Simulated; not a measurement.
# AlAs: gap against strain, [100]

AlAs, cubic, space group F4̄3m (No. 216), with a = 5.728 Å. The crystal was stretched or squeezed along [100] and left free in the directions perpendicular to that; bands by Quantum ESPRESSO with PBE and spin–orbit coupling. The gap is that between the band edges, searched over the whole zone.

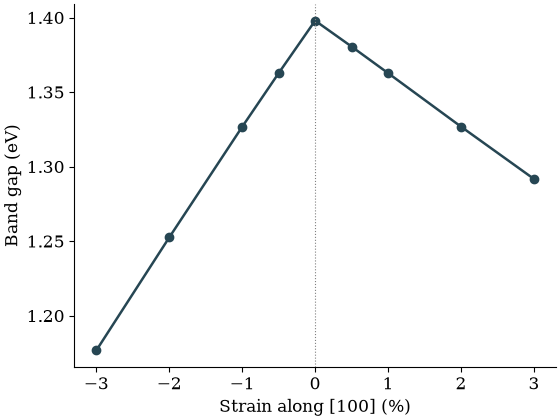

The gap is widest in the unstrained crystal, 1.40 eV, and narrows whichever way it is strained, by about 70 meV per percent of compression and 35 meV per percent of stretching at first. Band edges that are degenerate in the cubic crystal split under strain of either sign, which is why the gap has a peak at rest. Gaps from PBE tend to fall short of measured ones.

Unless a measurement is named, the values are calculated.

Measured cost of this study's runs, whether or not they are used above (Quantum ESPRESSO's pw.x, PBE, spin-orbit, AlAs, 2 atoms, cutoff 84 Ry), all on 4 MPI ranks of Arm Neoverse V2, shared host:

| run | k-mesh | dense mesh | runs | wall time |
| --- | --- | --- | --- | --- |
| SCF | 6×6×6 | – | 22 | 12 to 48 s each |
| cell relaxation | 6×6×6 | – | 1 | 71 s |
| states at fixed density | 8×8×8 | 8×8×8 | 9 | 77 to 86 s each |
| bands at fixed density | – | – | 18 | 46 s to 3.3 min each |

Each time is that of one step. Some steps read the files of earlier runs, which need not all be listed here.

[This study's Quantum ESPRESSO runs used version 7.5.]
